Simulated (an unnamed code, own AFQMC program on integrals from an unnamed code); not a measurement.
# VH₄ (quartet): quantum Monte Carlo beside coupled cluster, def2-TZVP, part 2 of 2

unnamed code, Gaussian basis, and an in-house AFQMC program on its integrals; all values are calculated; def2-TZVP, frozen cores. Earlier steps stand in the parts before.

## Step 8: B3LYP (unrestricted)

Input file in.yaml:

```yaml
crystal:
  periodic: [false, false, false]
  atoms:
    - {symbol: V, position_ang: [0.000000, 0.000000, 0.000000]}
    - {symbol: H, position_ang: [0.977798, 0.980911, 1.015549]}
    - {symbol: H, position_ang: [-0.981781, -0.975570, 1.016851]}
    - {symbol: H, position_ang: [-0.976246, 0.977112, -1.020691]}
    - {symbol: H, position_ang: [0.980228, -0.982453, -1.011708]}
basis:
  gaussian: {orbitals: def2-TZVP}
magnetization: {spin_polarized: true, initial_magnetization: 3}
hamiltonian: {xc: {name: B3LYP}}
```

Started as:

```
$ dft run in.yaml --threads 1 --pin off --events-out ev --progress --plain --max-ram 8192MiB --backend cpu
```

The program printed (excerpt; [...] marks lines left out):

```text
Functional definition: B3LYP
  name "B3LYP"
  cite "Stephens, Devlin, Chabalowski & Frisch, J. Phys. Chem. 98, 11623 (1994) doi:10.1021/j100096a001"
  cite "Becke, Phys. Rev. A 38, 3098 (1988) doi:10.1103/PhysRevA.38.3098"
  cite "Lee, Yang & Parr, Phys. Rev. B 37, 785 (1988) doi:10.1103/PhysRevB.37.785"
  cite "Vosko, Wilk & Nusair, Can. J. Phys. 58, 1200 (1980) doi:10.1139/p80-159"
[...]
653 factors; their error is unknown
[...]
mean field -25747.84092485 eV, -946.2157014748 hartree, gradient 7.5e-6 eV, S^2 3.753525; 10 other end points of the search recorded, 0 dependent functions left out
reference -25747.84116204 eV, -946.2157101914 hartree; 15, 12 occupied and 54, 57 virtual orbitals, 653 factors
Total energy: -25747.84116204 eV, -946.2157101914 hartree
```

Wall time 13 s (1 thread of AMD EPYC 7R13 (Zen 3), shared host); peak memory 0.73 GiB.

From the report: ⟨S²⟩ of the determinant 3.754 (pure quartet: 3.75).

## Step 9: CCSD(T) on UHF

in.yaml, as its differences from that of step 8:

```diff
@@ -9,4 +9,4 @@
 basis:
-  gaussian: {orbitals: def2-TZVP}
+  gaussian: {orbitals: "def2-QZVPP.json"}
 magnetization: {spin_polarized: true, initial_magnetization: 3}
-hamiltonian: {xc: {name: B3LYP}}
+correlation: {method: ccsd_t, electrons: outside_noble_gas}
```

Started as:

```
$ dft run in.yaml --threads 1 --pin off --events-out ev --progress --plain --max-ram 24576MiB --backend cuda --devices 0, --max-vram 18GiB
```

The program printed (excerpt; [...] marks lines left out):

```text
Functional definition: HF
  name "HF"
  cite "Fock, Z. Phys. 61, 126 (1930) doi:10.1007/BF01340294"
  parent pbe
[...]
1292 factors; integrals over basis functions are off by at most 6.5e-4 eV
[...]
mean field -25715.57838680 eV, -945.0300750699 hartree, gradient 2.7e-6 eV, S^2 3.807191; 40 other end points of the search recorded, 0 dependent functions left out
determinant -25715.57838680 eV, -945.0300750699 hartree, with singles and doubles -25720.92265923 eV, -945.2264734591 hartree
determinant -25715.20253578 eV, -945.0162627994 hartree, with singles and doubles -25720.92158235 eV, -945.2264338845 hartree
determinant -25715.17943235 eV, -945.0154137640 hartree, with singles and doubles -25720.74649521 eV, -945.2199995508 hartree
determinant -25714.68764425 eV, -944.9973408847 hartree, with singles and doubles -25720.63097689 eV, -945.2157543307 hartree
[...]
determinant -25715.57838680 eV, -945.0300750699 hartree, with singles and doubles -25720.80352596 eV, -945.2220953923 hartree
determinant -25715.20253578 eV, -945.0162627994 hartree, with singles and doubles -25720.77161923 eV, -945.2209228416 hartree
determinant -25715.17943235 eV, -945.0154137640 hartree, with singles and doubles -25720.76528896 eV, -945.2206902084 hartree
determinant -25714.68764425 eV, -944.9973408847 hartree, with singles and doubles -25720.63458765 eV, -945.2158870237 hartree
9 core orbitals not correlated: weight in the atoms' cores, before any rotation towards them, 0.999 or more for the frozen orbitals, at most 0.000 for the correlated occupied ones
reference -25715.57838680 eV, -945.0300750699 hartree; 6, 3 occupied and 198, 201 virtual orbitals, 1292 factors
second order -4.27518997 eV of doubles, -0.00000000 eV of singles
cycle   1  -5.22513710 eV  change    2.1e-6 eV  update   6.9e-6
perturbative correction -0.29841948 eV, -0.0109667138 hartree
Total energy: -25721.10194338 eV, -945.2330620302 hartree
```

Run time: 39 s. Hardware: 1 × NVIDIA H100 80GB HBM3 with 1 thread of AMD EPYC 7R13 (Zen 3), shared host; peak host memory 1.2 GiB.

From the report: ⟨S²⟩ of the determinant 3.807 (pure quartet: 3.75); correlation -5.5236 eV; T1 0.064; largest double amplitude 0.03.

## Step 10: wB97M-V (unrestricted)

in.yaml, as its differences from that of step 9:

```diff
@@ -9,4 +9,5 @@
 basis:
-  gaussian: {orbitals: "def2-QZVPP.json"}
+  gaussian: {orbitals: def2-TZVP}
 magnetization: {spin_polarized: true, initial_magnetization: 3}
-correlation: {method: ccsd_t, electrons: outside_noble_gas}
+hamiltonian: {xc: {name: wB97M-V}}
+output: {orbitals: {seedname: orbitals}}
```

Started as:

```
$ dft run in.yaml --threads 1 --pin off --events-out ev --progress --plain --max-ram 8192MiB --backend cpu
```

The program printed (excerpt; [...] marks lines left out):

```text
Functional definition: wB97M-V
  name "wB97M-V"
  cite "Mardirossian & Head-Gordon, J. Chem. Phys. 144, 214110 (2016) doi:10.1063/1.4952647"
  cite "Becke, J. Chem. Phys. 107, 8554 (1997) doi:10.1063/1.475007"
  cite "Vydrov & Van Voorhis, J. Chem. Phys. 133, 244103 (2010) doi:10.1063/1.3521275"
  # Of w^i u^j: cxij and so on, Table III.
[...]
  gx(w, u) = 1 - cx + cx01*u + cx10*w
  gss(w, u) = css00 + css04*u^4 + css10*w + css20*w^2 + css43*w^4*u^3
  gos(w, u) = cos00 + cos10*w + (cos20 + cos21*u)*w^2 + (cos60 + cos61*u)*w^6
[...]
      + integral(e_c_pw_mod_opposite_spin*gos(b97_w_opposite, b97_u_opposite)) + vv10(b, c)
629 factors; their error is unknown
159 factors; integrals over basis functions are off by at most 5.6e-5 eV
[...]
mean field -25744.17100246 eV, -946.0808343146 hartree, gradient 2.2e-6 eV, S^2 3.802581; 13 other end points of the search recorded, 0 dependent functions left out
reference -25744.17105690 eV, -946.0808363152 hartree; 15, 12 occupied and 54, 57 virtual orbitals, 629 factors
Total energy: -25744.17105690 eV, -946.0808363152 hartree
```

Run time: 70 s. Hardware: 1 thread of AMD EPYC 7R13 (Zen 3), shared host; peak memory 0.73 GiB.

From the report: ⟨S²⟩ of the determinant 3.803 (pure quartet: 3.75).

## Step 11: B2PLYP (unrestricted)

in.yaml, as its differences from that of step 10:

```diff
@@ -11,3 +11,3 @@
 magnetization: {spin_polarized: true, initial_magnetization: 3}
-hamiltonian: {xc: {name: wB97M-V}}
-output: {orbitals: {seedname: orbitals}}
+hamiltonian: {xc: {name: B2PLYP}}
+correlation: {electrons: outside_noble_gas}
```

The command is unchanged.

The program printed (excerpt; [...] marks lines left out):

```text
Functional definition: B2PLYP
  name "B2PLYP"
  cite "Grimme, J. Chem. Phys. 124, 034108 (2006) doi:10.1063/1.2148954"
  cite "Becke, Phys. Rev. A 38, 3098 (1988) doi:10.1103/PhysRevA.38.3098"
  cite "Lee, Yang & Parr, Phys. Rev. B 37, 785 (1988) doi:10.1103/PhysRevB.37.785"
[...]
587 factors; integrals over basis functions are off by at most 1.1e-3 eV
[...]
mean field -25737.41291691 eV, -945.8324792515 hartree, gradient 3.3e-8 eV, S^2 3.827744; 21 other end points of the search recorded, 0 dependent functions left out
9 core orbitals not correlated: weight in the atoms' cores, before any rotation towards them, 1.000 or more for the frozen orbitals, at most 0.000 for the correlated occupied ones
reference -25737.41307041 eV, -945.8324848924 hartree; 6, 3 occupied and 54, 57 virtual orbitals, 587 factors
second order -5.68445541 eV of doubles, -0.00000000 eV of singles
Total energy: -25738.94787337 eV, -945.8888878608 hartree
```

Wall time 40 s (1 thread of AMD EPYC 7R13 (Zen 3), shared host); peak memory 1.6 GiB.

From the report: ⟨S²⟩ of the determinant 3.828 (pure quartet: 3.75).

## Step 12: Phaseless AFQMC, single-determinant trial on UHF

It reads the integrals that the CCSD(T) run on this determinant wrote.

Started as:

```
$ afqmc ham --method phaseless --trial hf --walkers 4000 --populations 20 --least-time 40 --time-step 0.005 --steps-per-block 20 --equilibration-blocks 160 --max-blocks 4000 --target-error 0.0009000000000000001 --factor-cut 1e-05 --start spin_pure --seed 9854 --taylor-order 6
```

The program printed:

```text
orbitals 60  electrons 6 3  factors 488 of 587
reference energy -945.00466869 Eh
CCSD correlation -0.16446265 Eh in 23 cycles, weight of the determinant in the CISD state 0.8342
energy of the start -945.006070 Eh
 block  time / (1/Eh)  mean weight  energy / Eh
     1     0.100  1.0005  -945.037597
     2     0.200  1.0009  -945.061942
     3     0.300  1.0009  -945.078936
     4     0.400  1.0009  -945.093543
     5     0.500  1.0007  -945.104130
     6     0.600  1.0005  -945.111750
     7     0.700  1.0006  -945.117771
     8     0.800  1.0005  -945.123409
     9     0.900  1.0003  -945.128780
    10     1.000  1.0004  -945.133694
    17     1.700  1.0001  -945.152835
    25     2.500  0.9998  -945.164519
    33     3.300  0.9998  -945.168429
    41     4.100  0.9997  -945.172718
    49     4.900  1.0002  -945.173507
    57     5.700  0.9995  -945.178539
    65     6.500  1.0000  -945.177941
    73     7.300  1.0003  -945.177540
    81     8.100  0.9998  -945.181824
    89     8.900  1.0001  -945.180644
    97     9.700  1.0000  -945.184100
   105    10.500  0.9999  -945.181713
   113    11.300  0.9994  -945.181598
   121    12.100  1.0000  -945.174735
   129    12.900  0.9997  -945.175634
   137    13.700  0.9999  -945.185468
   145    14.500  0.9995  -945.183292
   153    15.300  0.9996  -945.181688
   161    16.100  1.0001  -945.182919
   169    16.900  0.9999  -945.178965
   177    17.700  1.0005  -945.180738
   185    18.500  0.9999  -945.185287
   193    19.300  0.9997  -945.184596
   201    20.100  1.0003  -945.187518
   209    20.900  1.0001  -945.184298
   217    21.700  0.9995  -945.179881
   225    22.500  1.0001  -945.183945
   233    23.300  0.9996  -945.188755
   241    24.100  1.0002  -945.184488
   249    24.900  1.0001  -945.186155
   257    25.700  1.0004  -945.188740
   265    26.500  0.9994  -945.185535
   273    27.300  1.0004  -945.185741
   281    28.100  1.0001  -945.184709
   289    28.900  1.0002  -945.190995
   297    29.700  0.9998  -945.188608
   305    30.500  0.9994  -945.185978
   313    31.300  1.0000  -945.179395
   321    32.100  1.0001  -945.187001
   329    32.900  0.9998  -945.186133
error from the spread of 20 populations
energy -945.185416 +/- 0.000867 Eh
```

Energy -25719.8054 ± 0.0236 eV. Caveats: constraint bias not in the error.

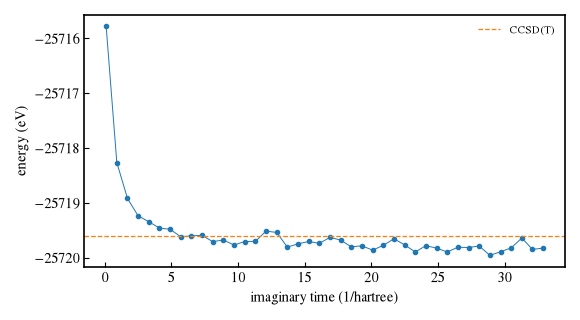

Block energies along the walk.

## Step 13: Free-projection AFQMC, CISD trial on UHF

It reads the integrals that the CCSD(T) run on this determinant wrote.

Started as:

```
$ afqmc ham --method free --trial cisd --walkers 4000 --time-step 0.03 --max-blocks 4000 --target-error 0.00036 --factor-cut 1e-05 --seed 9063 --times 0,0.3,0.6,1.2,1.8,2.4,3.6,4.8,6 --taylor-order 8
```

The program printed:

```text
orbitals 60  electrons 6 3  factors 488 of 587
reference energy -945.00466869 Eh
CCSD correlation -0.16446265 Eh in 23 cycles, weight of the determinant in the CISD state 0.8342
repeat  energy at the last time / Eh  error
    10  -945.182547  0.001537
    20  -945.182664  0.001127
    30  -945.181506  0.000954
time / (1/Eh)  energy / Eh  error  mean overlap
  0.00  -945.169089  0.000043  1.1986
  0.30  -945.174114  0.000052  1.1975
  0.60  -945.176297  0.000058  1.1948
  1.20  -945.178193  0.000079  1.1968
  1.80  -945.179080  0.000094  1.1984
  2.40  -945.179677  0.000143  1.2079
  3.60  -945.180189  0.000235  1.2262
  4.80  -945.180811  0.000376  1.2453
  6.00  -945.181585  0.000847  1.2484
energy -945.181585 +/- 0.000847 Eh
```

Hardware: 1 × NVIDIA H100 80GB HBM3 with 2 threads of AMD EPYC 7R13 (Zen 3), shared host.

Energy -25719.7012 ± 0.0230 eV. Caveats: remainder of the start not in the error; error above the target.

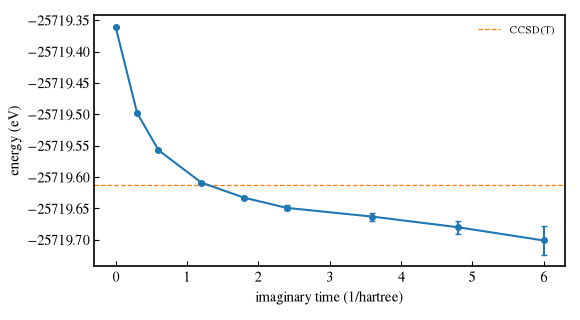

Energy against projection time, with error bars.

## Step 14: AFQMC on the ladder

On the UHF determinant, counted from CCSDT(Q) (a yardstick, not exact):

```
                                                              level  energy (eV)  from CCSDT(Q) (kcal/mol)  statistical error (kcal/mol)
                                                                 HF  -25714.8870                   +111.67                                       
                                                                MP2  -25718.3920                    +30.85                                       
                                                               CCSD  -25719.3623                     +8.47                                       
                                                            CCSD(T)  -25719.6130                     +2.69                                       
                                                           CCSDT(Q)  -25719.7297                      0.00                                       
Phaseless AFQMC, single-determinant trial, step 0.005, 4000 walkers  -25719.8054                     -1.75                          0.54
         Free-projection AFQMC, CISD trial, step 0.03, 4000 walkers  -25719.7012                     +0.66                          0.53
```

The functionals' totals stand on their own zeros and serve differences with other points: PBE -25740.854 eV; r2SCAN -25746.269 eV; PBE0 -25740.898 eV; B3LYP -25747.841 eV; wB97M-V -25744.171 eV; B2PLYP -25738.948 eV.

## Step 15: What came out

The summary covers parts 1 to 2.

| quantity | value |
| --- | --- |
| CCSD(T) on UHF from CCSDT(Q) | +2.69 kcal/mol |
| Phaseless AFQMC, single-determinant trial on UHF from CCSDT(Q) | -1.75 ± 0.54 kcal/mol |
| Free-projection AFQMC, CISD trial on UHF from CCSDT(Q) | +0.66 ± 0.53 kcal/mol |

Free projection has no constraint; at the last time it gives +0.66 ± 0.53 kcal/mol, and from a start that isn't spin pure other spins can mix in. Error bars are statistical and leave out the constraint, the time step and what remains of the start.
